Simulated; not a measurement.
**Molecular dynamics, with input and output: C2H6MoO2S (part 1 of 2)**

The run: molecular dynamics of C2H6MoO2S, SMILES C[O][Mo]([CH3])(=[O])=[S]. Method and program: RKS r2SCAN-rvv10/def2-SVP.

The geometry comes from this level: PBE0-D4/def2-TZVP. Figures and captions count atoms from 1; the log counts them from 0 in places.

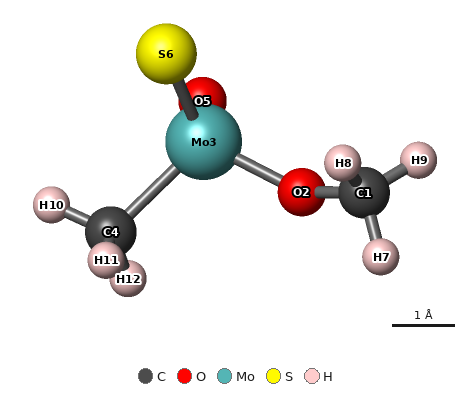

*The starting structure (ball-and-stick view, seen at a tilt; atoms are numbered from 1 in the order of the input). Sticks mark near contacts.*

Bond lengths as drawn: C–H 1.09 Å, C–Mo 2.10 Å, C–O 1.41 Å, Mo–O 1.67 to 1.84 Å and Mo–S 2.11 Å.

Key numbers

- outcome: finished
- mean temperature over the second half: 474 K
- trajectory: 30 steps, 15 fs
- ensemble: nvt_nose_hoover
- temperature in the input: 700 K
- time step: 0.5 fs
- potential energy (last step): −18946.5534 eV
- SCF solution under orbital rotations (last step): stable
- largest force (length of the vector) (last step): 2.630 eV/Å
- dipole moment (last step): 3.74 D
- hardware: 4 threads of Arm Neoverse V2, 23 GiB of memory available, shared host
- wall time: 3.3 min (CPU time 13 min)
- peak memory: 0.25 GiB

Notes

So short a trajectory is not equilibrated. The temperature stays far from the 700 K of the thermostat over the second half: the run isn't equilibrated.

Input
```yaml
crystal:
  periodic: [false, false, false]
  atoms:
    - {symbol: C, position_ang: [-0.896576, -0.606234, 2.044083]}
    - {symbol: O, position_ang: [0.079600, -0.143244, 1.143713]}
    - {symbol: Mo, position_ang: [0.272283, 0.909829, -0.347692]}
    - {symbol: C, position_ang: [0.946462, -0.303403, -1.919514]}
    - {symbol: O, position_ang: [1.443215, 2.091249, -0.173826]}
    - {symbol: S, position_ang: [-1.552203, 1.739314, -1.014413]}
    - {symbol: H, position_ang: [-0.716827, -1.667314, 2.233146]}
    - {symbol: H, position_ang: [-1.900846, -0.473768, 1.633964]}
    - {symbol: H, position_ang: [-0.809707, -0.059094, 2.985919]}
    - {symbol: H, position_ang: [1.101729, 0.291157, -2.821281]}
    - {symbol: H, position_ang: [0.212057, -1.086288, -2.120695]}
    - {symbol: H, position_ang: [1.897614, -0.747305, -1.609405]}
basis:
  gaussian: {orbitals: def2-SVP}
hamiltonian: {xc: {name: r2SCAN}, dispersion: rvv10}
md: {timestep: 0.5 fs, n_steps: 30, ensemble: nvt_nose_hoover, temperature: 700, initial_velocities: maxwell_boltzmann, seed: 645}
```

Run as:
```bash
dft run in.yaml --threads 4 --pin off --events-out ev --progress --plain --max-ram 11315MiB
```

Log
```
Functional definition: r2SCAN+rVV10
  name "r2SCAN+rVV10"
  cite "Furness, Kaplan, Ning, Perdew & Sun, J. Phys. Chem. Lett. 11, 8208 (2020) doi:10.1021/acs.jpclett.0c02405"
  cite "Furness, Kaplan, Ning, Perdew & Sun, J. Phys. Chem. Lett. 11, 9248 (2020) doi:10.1021/acs.jpclett.0c03077"
  cite "Vydrov & Van Voorhis, J. Chem. Phys. 133, 244103 (2010) doi:10.1063/1.3521275"
  cite "Sabatini, Gorni & de Gironcoli, Phys. Rev. B 87, 041108(R) (2013) doi:10.1103/PhysRevB.87.041108"
  cite "Ning et al., Phys. Rev. B 106, 075422 (2022) doi:10.1103/PhysRevB.106.075422"
  parent "r2scan"
  parameter k0 = 0.174
  parameter k1 = 0.065
  parameter a1 = 4.9479
  exchange = r2scan_x(k0 = k0, k1 = k1, a1 = a1)
  correlation = r2scan_c + rvv10(11.95, 0.0093)
1458 factors; their error is unknown
mean field evaluation 1: about -18930.9472 eV, gradient 8.7e1 eV
mean field evaluation 2: about -18739.8622 eV, gradient 2.7e2 eV
mean field evaluation 4: about -18938.1505 eV, gradient 5.9e1 eV
mean field evaluation 8: about -18946.9324 eV, gradient 4.9e0 eV
mean field evaluation 16: about -18946.9230 eV, gradient 4.7e-2 eV
mean field -18946.92298796 eV, -696.2865771218 hartree, gradient 6.3e-5 eV, S^2 0.000000; 0 other end points of the search recorded, 0 dependent functions left out
the calculation of the forces begins
reference -18946.92301168 eV, -696.2865779934 hartree; 32, 32 occupied and 103, 103 virtual orbitals, 1458 factors
md step     0: t =     0.00 fs  T =   700.0 K  F+E_penalty+E_count = -18946.92298796 eV  E_kin = 0.904820 eV  conserved = -18946.01816797 eV  (36 SCF iters)
these checks for a lower state are left out or cut short: starts, cluster_reference, orbital_swaps, neighbouring_geometries, increment
1458 factors; their error is unknown
mean field -18946.91553023 eV, -696.2863030555 hartree, gradient 1.8e-5 eV, S^2 0.000000; 0 other end points of the search recorded, 0 dependent functions left out
the calculation of the forces begins
reference -18946.91555392 eV, -696.2863039259 hartree; 32, 32 occupied and 103, 103 virtual orbitals, 1458 factors
md step     1: t =     0.50 fs  T =   694.4 K  F+E_penalty+E_count = -18946.91553023 eV  E_kin = 0.897621 eV  conserved = -18946.01790965 eV  (38 SCF iters)
[... from here on the SCF iterations and repeated set-up lines of each step are left out, up to the last step ...]
md step     2: t =     1.00 fs  T =   673.8 K  F+E_penalty+E_count = -18946.88832850 eV  E_kin = 0.870916 eV  conserved = -18946.01741277 eV  (38 SCF iters)
md step     3: t =     1.50 fs  T =   643.6 K  F+E_penalty+E_count = -18946.84875623 eV  E_kin = 0.831875 eV  conserved = -18946.01688386 eV  (37 SCF iters)
md step     4: t =     2.00 fs  T =   610.0 K  F+E_penalty+E_count = -18946.80491374 eV  E_kin = 0.788433 eV  conserved = -18946.01648860 eV  (38 SCF iters)
md step     5: t =     2.50 fs  T =   577.7 K  F+E_penalty+E_count = -18946.76305860 eV  E_kin = 0.746784 eV  conserved = -18946.01629297 eV  (38 SCF iters)
md step     6: t =     3.00 fs  T =   549.5 K  F+E_penalty+E_count = -18946.72649497 eV  E_kin = 0.710263 eV  conserved = -18946.01626546 eV  (38 SCF iters)
md step     7: t =     3.50 fs  T =   525.8 K  F+E_penalty+E_count = -18946.69592891 eV  E_kin = 0.679657 eV  conserved = -18946.01632770 eV  (38 SCF iters)
md step     8: t =     4.00 fs  T =   506.2 K  F+E_penalty+E_count = -18946.67058210 eV  E_kin = 0.654257 eV  conserved = -18946.01641116 eV  (38 SCF iters)
md step     9: t =     4.50 fs  T =   489.6 K  F+E_penalty+E_count = -18946.64922871 eV  E_kin = 0.632867 eV  conserved = -18946.01648576 eV  (38 SCF iters)
md step    10: t =     5.00 fs  T =   475.3 K  F+E_penalty+E_count = -18946.63071512 eV  E_kin = 0.614334 eV  conserved = -18946.01655137 eV  (38 SCF iters)
md step    11: t =     5.50 fs  T =   462.4 K  F+E_penalty+E_count = -18946.61405704 eV  E_kin = 0.597674 eV  conserved = -18946.01660670 eV  (38 SCF iters)
md step    12: t =     6.00 fs  T =   450.4 K  F+E_penalty+E_count = -18946.59852210 eV  E_kin = 0.582181 eV  conserved = -18946.01662788 eV  (38 SCF iters)
md step    13: t =     6.50 fs  T =   439.3 K  F+E_penalty+E_count = -18946.58402452 eV  E_kin = 0.567816 eV  conserved = -18946.01656736 eV  (38 SCF iters)
md step    14: t =     7.00 fs  T =   430.0 K  F+E_penalty+E_count = -18946.57179961 eV  E_kin = 0.555848 eV  conserved = -18946.01639055 eV  (38 SCF iters)
md step    15: t =     7.50 fs  T =   424.9 K  F+E_penalty+E_count = -18946.56481736 eV  E_kin = 0.549217 eV  conserved = -18946.01612936 eV  (38 SCF iters)
md step    16: t =     8.00 fs  T =   427.0 K  F+E_penalty+E_count = -18946.56717238 eV  E_kin = 0.551892 eV  conserved = -18946.01591005 eV  (38 SCF iters)
md step    17: t =     8.50 fs  T =   438.6 K  F+E_penalty+E_count = -18946.58211730 eV  E_kin = 0.566956 eV  conserved = -18946.01590381 eV  (38 SCF iters)
md step    18: t =     9.00 fs  T =   459.7 K  F+E_penalty+E_count = -18946.60952164 eV  E_kin = 0.594182 eV  conserved = -18946.01620941 eV  (38 SCF iters)
md step    19: t =     9.50 fs  T =   486.4 K  F+E_penalty+E_count = -18946.64448317 eV  E_kin = 0.628742 eV  conserved = -18946.01675622 eV  (37 SCF iters)
md step    20: t =    10.00 fs  T =   512.4 K  F+E_penalty+E_count = -18946.67844616 eV  E_kin = 0.662298 eV  conserved = -18946.01732752 eV  (38 SCF iters)
md step    21: t =    10.50 fs  T =   530.8 K  F+E_penalty+E_count = -18946.70247416 eV  E_kin = 0.686145 eV  conserved = -18946.01768812 eV  (38 SCF iters)
md step    22: t =    11.00 fs  T =   537.4 K  F+E_penalty+E_count = -18946.71081192 eV  E_kin = 0.694649 eV  conserved = -18946.01771401 eV  (38 SCF iters)
md step    23: t =    11.50 fs  T =   531.6 K  F+E_penalty+E_count = -18946.70280703 eV  E_kin = 0.687117 eV  conserved = -18946.01744203 eV  (38 SCF iters)
md step    24: t =    12.00 fs  T =   516.3 K  F+E_penalty+E_count = -18946.68242402 eV  E_kin = 0.667354 eV  conserved = -18946.01702747 eV  (38 SCF iters)
md step    25: t =    12.50 fs  T =   496.2 K  F+E_penalty+E_count = -18946.65593811 eV  E_kin = 0.641449 eV  conserved = -18946.01665380 eV  (38 SCF iters)
md step    26: t =    13.00 fs  T =   475.9 K  F+E_penalty+E_count = -18946.62915876 eV  E_kin = 0.615088 eV  conserved = -18946.01644359 eV  (38 SCF iters)
md step    27: t =    13.50 fs  T =   457.8 K  F+E_penalty+E_count = -18946.60552922 eV  E_kin = 0.591697 eV  conserved = -18946.01641410 eV  (38 SCF iters)
md step    28: t =    14.00 fs  T =   442.6 K  F+E_penalty+E_count = -18946.58578112 eV  E_kin = 0.572078 eV  conserved = -18946.01649752 eV  (38 SCF iters)
md step    29: t =    14.50 fs  T =   429.6 K  F+E_penalty+E_count = -18946.56887598 eV  E_kin = 0.555284 eV  conserved = -18946.01660279 eV  (38 SCF iters)
these checks for a lower state are left out or cut short: starts, cluster_reference, orbital_swaps, neighbouring_geometries, increment
1458 factors; their error is unknown
mean field evaluation 256: about -18946.5533 eV, gradient 1.6e-5 eV
mean field -18946.55334479 eV, -696.2729929859 hartree, gradient 1.6e-5 eV, S^2 0.000000; 0 other end points of the search recorded, 0 dependent functions left out
the calculation of the forces begins
reference -18946.55336841 eV, -696.2729938539 hartree; 32, 32 occupied and 103, 103 virtual orbitals, 1458 factors
1458 factors; their error is unknown
mean field -18946.55334479 eV, -696.2729929859 hartree, gradient 2.7e-5 eV, S^2 0.000000; 1 other end points of the search recorded, 0 dependent functions left out
the calculation of the forces begins
reference -18946.55336841 eV, -696.2729938539 hartree; 32, 32 occupied and 103, 103 virtual orbitals, 1458 factors
md step    30: t =    15.00 fs  T =   417.7 K  F+E_penalty+E_count = -18946.55334479 eV  E_kin = 0.539904 eV  conserved = -18946.01667146 eV  (37 SCF iters)
```

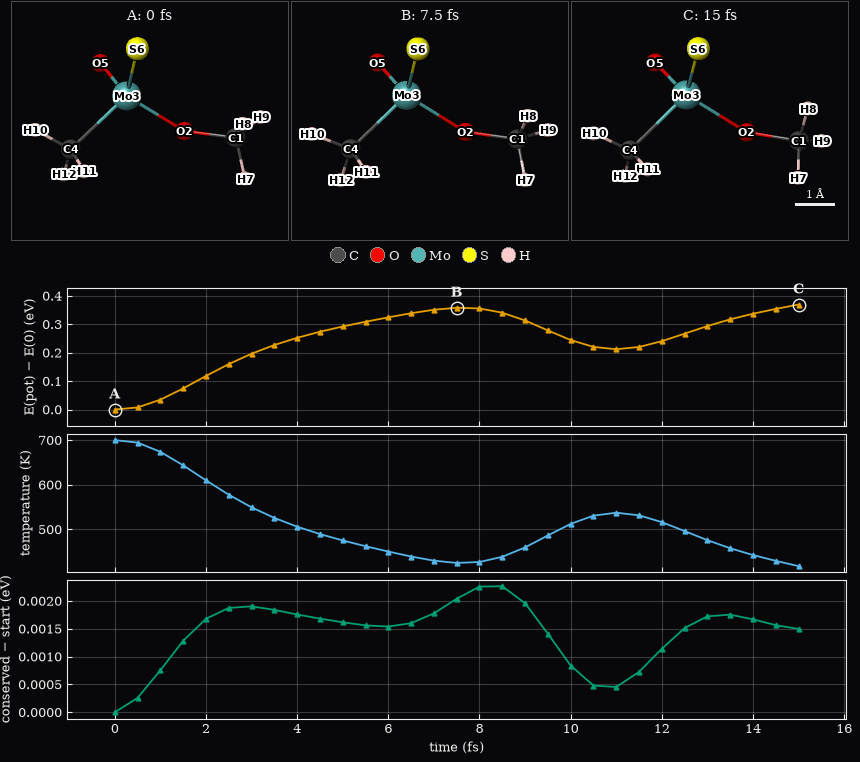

*Frames of the molecular dynamics (ball-and-stick, seen on its broad side) above the curves, on which the letters mark them.*

The trajectory kept here has 31 frames over 15 fs. The temperature starts at 700 K, ranges from 418 to 700 K and averages 474 K over the second half. The potential energy ends 0.370 eV above its first value. The conserved quantity stays within 0.0023 eV. After an unweighted best fit of the last frame on the first, the root-mean-square displacement is 0.30 Å, and H7 has moved furthest (0.56 Å).

```
Total energy: -18946.55336841 eV, -696.2729938539 hartree
Atom 0 at    -0.978883    -0.700690     2.082849 Å, force     0.627840     1.028766    -1.545356 eV/Å
Atom 1 at     0.059572    -0.176511     1.209171 Å, force    -0.035227     0.902353    -1.245622 eV/Å
Atom 2 at     0.270838     0.932012    -0.353385 Å, force     1.845441    -1.029415     1.565240 eV/Å
Atom 3 at     1.030571    -0.322918    -1.880406 Å, force    -2.187770    -0.476359    -0.392298 eV/Å
Atom 4 at     1.491579     2.124144    -0.309311 Å, force    -0.895837    -0.629212     0.281864 eV/Å
Atom 5 at    -1.558278     1.726625    -0.991421 Å, force    -0.800471     0.383202    -0.431938 eV/Å
Atom 6 at    -1.166063    -1.738168     1.724170 Å, force    -0.055299     0.271936     0.595798 eV/Å
Atom 7 at    -1.889873    -0.058207     1.896020 Å, force     0.527931    -0.670578     0.650646 eV/Å
Atom 8 at    -0.533719    -0.620581     3.094630 Å, force    -0.690225    -0.292106    -0.065046 eV/Å
Atom 9 at     1.118325     0.182367    -2.864922 Å, force     0.345140     0.008369     0.388606 eV/Å
Atom 10 at     0.153890    -1.063308    -2.036078 Å, force     1.370071     0.550591     0.341960 eV/Å
Atom 11 at     1.960947    -0.788727    -1.517985 Å, force    -0.051595    -0.047547    -0.143852 eV/Å
Dipole moment:    -0.217452    -0.701551     0.258370 e Å
```

Trajectory as extended XYZ (Å, eV, eV/Å), 31 frames, from step=0 to step=30
```
12
Properties=species:S:1:pos:R:3:forces:R:3 step=0 time_fs=0.0 energy=-18946.92299 temperature=700.0
C    -0.8966   -0.6062    2.0441    0.1419   0.0552  -0.0665
O     0.0796   -0.1432    1.1437    0.0370  -0.1300   0.1243
Mo    0.2723    0.9098   -0.3477    0.0020  -0.5451  -0.2303
C     0.9465   -0.3034   -1.9195   -0.0847   0.1597   0.2536
O     1.4432    2.0912   -0.1738    0.5512   0.5570   0.0920
S    -1.5522    1.7393   -1.0144   -0.4930   0.2221  -0.1551
H    -0.7168   -1.6673    2.2331    0.0401  -0.3060   0.0738
H    -1.9008   -0.4738    1.6340   -0.3166   0.0304  -0.1175
H    -0.8097   -0.0591    2.9859    0.0128   0.1392   0.2942
H     1.1017    0.2912   -2.8213    0.0523   0.1880  -0.2890
H     0.2121   -1.0863   -2.1207   -0.2304  -0.2433  -0.0679
H     1.8976   -0.7473   -1.6094    0.2873  -0.1273   0.0885
12
Properties=species:S:1:pos:R:3:forces:R:3 step=1 time_fs=0.5 energy=-18946.91553 temperature=694.4
C    -0.8980   -0.6089    2.0453   -0.1719   0.0068  -0.2692
O     0.0800   -0.1445    1.1452   -0.0539  -0.1208   0.2079
Mo    0.2717    0.9107   -0.3481    0.1779  -0.5317  -0.1376
C     0.9499   -0.3013   -1.9171   -0.6777  -0.2483   0.0990
O     1.4458    2.0929   -0.1786    0.4430   0.4712   0.0901
S    -1.5515    1.7384   -1.0133   -0.5397   0.2493  -0.1799
H    -0.7373   -1.6736    2.2261    0.0800  -0.3503   0.0023
H    -1.9132   -0.4584    1.6487   -0.0629   0.0000  -0.1015
H    -0.8164   -0.0892    2.9973    0.1361   0.3005   0.4108
H     1.1142    0.2823   -2.8217   -0.0132   0.2345  -0.3681
H     0.2091   -1.1032   -2.1129    0.0921   0.2100  -0.0126
H     1.8906   -0.7571   -1.6249    0.5901  -0.2212   0.2587
12
Properties=species:S:1:pos:R:3:forces:R:3 step=2 time_fs=1.0 energy=-18946.88833 temperature=673.8
C    -0.8994   -0.6116    2.0465   -0.4779  -0.0367  -0.4131
O     0.0803   -0.1458    1.1468   -0.1432  -0.1131   0.2906
Mo    0.2711    0.9116   -0.3485    0.3573  -0.5152  -0.0474
C     0.9533   -0.2993   -1.9146   -1.1629  -0.6003  -0.0491
O     1.4484    2.0946   -0.1833    0.3313   0.3824   0.0884
S    -1.5508    1.7376   -1.0121   -0.5856   0.2758  -0.2039
H    -0.7575   -1.6807    2.2190    0.1112  -0.3527  -0.0761
H    -1.9257   -0.4430    1.6631    0.1985  -0.0370  -0.0840
H    -0.8227   -0.1185    3.0097    0.2505   0.4228   0.4759
H     1.1266    0.2741   -2.8230   -0.0823   0.2592  -0.4115
H     0.2063   -1.1196   -2.1052    0.3650   0.6133   0.0256
H     1.8850   -0.7673   -1.6398    0.8381  -0.2985   0.4047
12
Properties=species:S:1:pos:R:3:forces:R:3 step=3 time_fs=1.5 energy=-18946.84876 temperature=643.6
C    -0.9009   -0.6144    2.0477   -0.7545  -0.0747  -0.4772
O     0.0806   -0.1471    1.1484   -0.2296  -0.1062   0.3690
Mo    0.2705    0.9125   -0.3490    0.5391  -0.4961   0.0408
C     0.9564   -0.2974   -1.9122   -1.4944  -0.8946  -0.1864
O     1.4511    2.0963   -0.1880    0.2173   0.2915   0.0869
S    -1.5502    1.7368   -1.0110   -0.6306   0.3015  -0.2272
H    -0.7775   -1.6887    2.2117    0.1351  -0.3126  -0.1579
H    -1.9377   -0.4277    1.6774    0.4461  -0.0771  -0.0715
H    -0.8285   -0.1468    3.0232    0.3528   0.5009   0.4741
H     1.1389    0.2664   -2.8252   -0.1545   0.2608  -0.4136
H     0.2044   -1.1345   -2.0973    0.5741   0.9466   0.0451
H     1.8814   -0.7783   -1.6537    0.9991  -0.3399   0.5177
12
Properties=species:S:1:pos:R:3:forces:R:3 step=4 time_fs=2.0 energy=-18946.80491 temperature=610.0
C    -0.9026   -0.6171    2.0487   -0.9864  -0.1083  -0.4534
O     0.0809   -0.1484    1.1501   -0.3118  -0.0996   0.4403
Mo    0.2699    0.9134   -0.3494    0.7215  -0.4751   0.1278
C     0.9592   -0.2957   -1.9098   -1.6489  -1.1402  -0.3113
O     1.4538    2.0981   -0.1927    0.1021   0.1994   0.0857
S    -1.5496    1.7360   -1.0099   -0.6747   0.3263  -0.2497
H    -0.7971   -1.6974    2.2041    0.1540  -0.2343  -0.2389
H    -1.9487   -0.4126    1.6915    0.6633  -0.1164  -0.0679
H    -0.8334   -0.1740    3.0379    0.4414   0.5359   0.3994
H     1.1508    0.2594   -2.8285   -0.2285   0.2403  -0.3735
H     0.2039   -1.1472   -2.0894    0.7155   1.2015   0.0473
H     1.8801   -0.7902   -1.6664    1.0524  -0.3296   0.5942
12
Properties=species:S:1:pos:R:3:forces:R:3 step=5 time_fs=2.5 energy=-18946.76306 temperature=577.7
C    -0.9044   -0.6198    2.0496   -1.1640  -0.1401  -0.3475
O     0.0812   -0.1497    1.1518   -0.3887  -0.0926   0.5018
Mo    0.2694    0.9142   -0.3498    0.9032  -0.4526   0.2144
C     0.9617   -0.2942   -1.9074   -1.6259  -1.3471  -0.4243
O     1.4566    2.1000   -0.1974   -0.0131   0.1072   0.0847
S    -1.5490    1.7352   -1.0088   -0.7178   0.3499  -0.2715
H    -0.8164   -1.7067    2.1959    0.1699  -0.1256  -0.3150
H    -1.9580   -0.3977    1.7054    0.8383  -0.1513  -0.0749
H    -0.8373   -0.1998    3.0535    0.5154   0.5344   0.2570
H     1.1621    0.2530   -2.8326   -0.3026   0.2014  -0.2954
H     0.2051   -1.1570   -2.0814    0.7913   1.3766   0.0346
H     1.8814   -0.8028   -1.6777    0.9940  -0.2600   0.6360
12
Properties=species:S:1:pos:R:3:forces:R:3 step=6 time_fs=3.0 energy=-18946.72649 temperature=549.5
C    -0.9065   -0.6226    2.0505   -1.2820  -0.1730  -0.1765
O     0.0814   -0.1511    1.1536   -0.4592  -0.0843   0.5514
Mo    0.2688    0.9151   -0.3502    1.0826  -0.4295   0.3011
C     0.9639   -0.2930   -1.9051   -1.4456  -1.5195  -0.5259
O     1.4593    2.1018   -0.2021   -0.1273   0.0155   0.0839
S    -1.5486    1.7344   -1.0078   -0.7596   0.3722  -0.2927
H    -0.8353   -1.7163    2.1869    0.1842   0.0028  -0.3822
H    -1.9654   -0.3833    1.7191    0.9637  -0.1789  -0.0925
H    -0.8399   -0.2244    3.0698    0.5746   0.5062   0.0617
H     1.1727    0.2470   -2.8375   -0.3746   0.1496  -0.1873
H     0.2082   -1.1635   -2.0733    0.8053   1.4733   0.0094
H     1.8851   -0.8160   -1.6874    0.8379  -0.1345   0.6495
12
Properties=species:S:1:pos:R:3:forces:R:3 step=7 time_fs=3.5 energy=-18946.69593 temperature=525.8
C    -0.9089   -0.6254    2.0513   -1.3381  -0.2091   0.0357
O     0.0815   -0.1524    1.1555   -0.5226  -0.0739   0.5874
Mo    0.2683    0.9159   -0.3507    1.2581  -0.4065   0.3885
C     0.9658   -0.2921   -1.9030   -1.1411  -1.6527  -0.6161
O     1.4620    2.1036   -0.2067   -0.2395  -0.0748   0.0836
S    -1.5481    1.7337   -1.0067   -0.8000   0.3930  -0.3132
H    -0.8537   -1.7259    2.1771    0.1980   0.1394  -0.4377
H    -1.9704   -0.3692    1.7326    1.0353  -0.1965  -0.1198
H    -0.8411   -0.2478    3.0861    0.6193   0.4621  -0.1655
H     1.1824    0.2414   -2.8428   -0.4420   0.0915  -0.0600
H     0.2132   -1.1665   -2.0651    0.7611   1.4933  -0.0261
H     1.8908   -0.8295   -1.6956    0.6115   0.0344   0.6432
12
Properties=species:S:1:pos:R:3:forces:R:3 step=8 time_fs=4.0 energy=-18946.67058 temperature=506.2
C    -0.9115   -0.6283    2.0522   -1.3313  -0.2492   0.2635
O     0.0815   -0.1538    1.1574   -0.5781  -0.0606   0.6088
Mo    0.2678    0.9167   -0.3511    1.4282  -0.3846   0.4769
C     0.9674   -0.2915   -1.9009   -0.7501  -1.7352  -0.6926
O     1.4647    2.1055   -0.2114   -0.3486  -0.1630   0.0837
S    -1.5478    1.7330   -1.0057   -0.8387   0.4121  -0.3331
H    -0.8717   -1.7351    2.1661    0.2114   0.2728  -0.4794
H    -1.9730   -0.3556    1.7459    1.0510  -0.2022  -0.1553
H    -0.8409   -0.2700    3.1021    0.6499   0.4115  -0.4022
H     1.1911    0.2361   -2.8482   -0.5020   0.0335   0.0747
H     0.2200   -1.1659   -2.0571    0.6605   1.4368  -0.0706
H     1.8979   -0.8430   -1.7023    0.3479   0.2282   0.6255
```
